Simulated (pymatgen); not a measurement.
# X-ray powder lines of Mn₂V₂O₇

Mn₂V₂O₇, monoclinic, space group C2/m (No. 12); a = 6.719 Å, b = 8.719 Å, c = 4.966 Å and β = 103.6°. This is a computed pattern, not a measured one: kinematic X-ray intensities for Cu Kα₁ radiation (1.5406 Å) from 10° to 45°, with B factors of 0.5 to 0.8 Å² and neutral spherical atoms. Lines under 1 % of the strongest are left out.

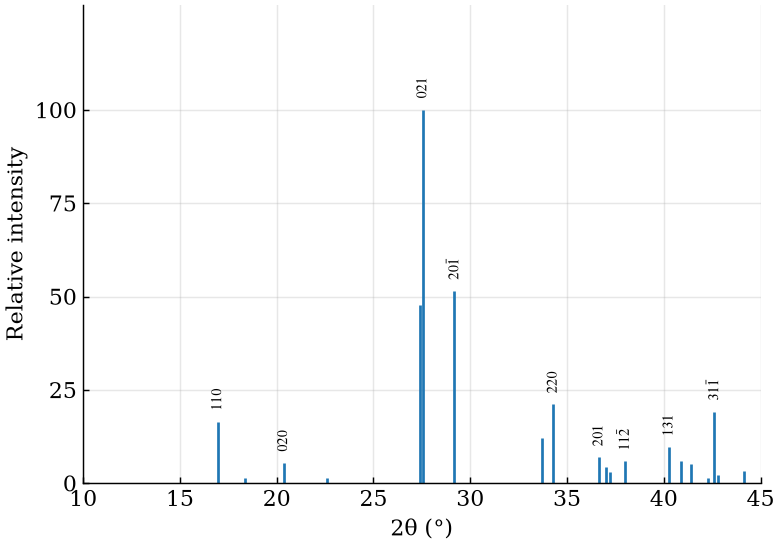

The strongest line is (021) at 2θ = 27.55°, which by Bragg's law belongs to a spacing of 3.235 Å. The next strongest, (201̄) at 29.17°, reaches 52 % of it. h + k is even for every line, because the cell is C-centred. Towards low angles the pattern ends with (110) at 16.95°, from planes 5.227 Å apart.

The nine strongest lines:

| 2θ (°) | d (Å) | hkl | planes | relative intensity |
| --- | --- | --- | --- | --- |
| 16.95 | 5.227 | 110 | 4 | 16 |
| 27.39 | 3.254 | 111 | 4 | 48 |
| 27.55 | 3.235 | 021 | 4 | 100 |
| 29.17 | 3.059 | 201̄ | 2 | 52 |
| 33.73 | 2.655 | 130 | 4 | 12 |
| 34.28 | 2.614 | 220 | 4 | 21 |
| 36.64 | 2.450 | 201 | 2 | 7 |
| 40.27 | 2.238 | 131 | 4 | 10 |
| 42.59 | 2.121 | 311̄ | 4 | 19 |

Measured cost: 2.3 s on 1 thread of Arm Neoverse N1, shared host (pymatgen, X-ray powder pattern, Mn2V2O7).
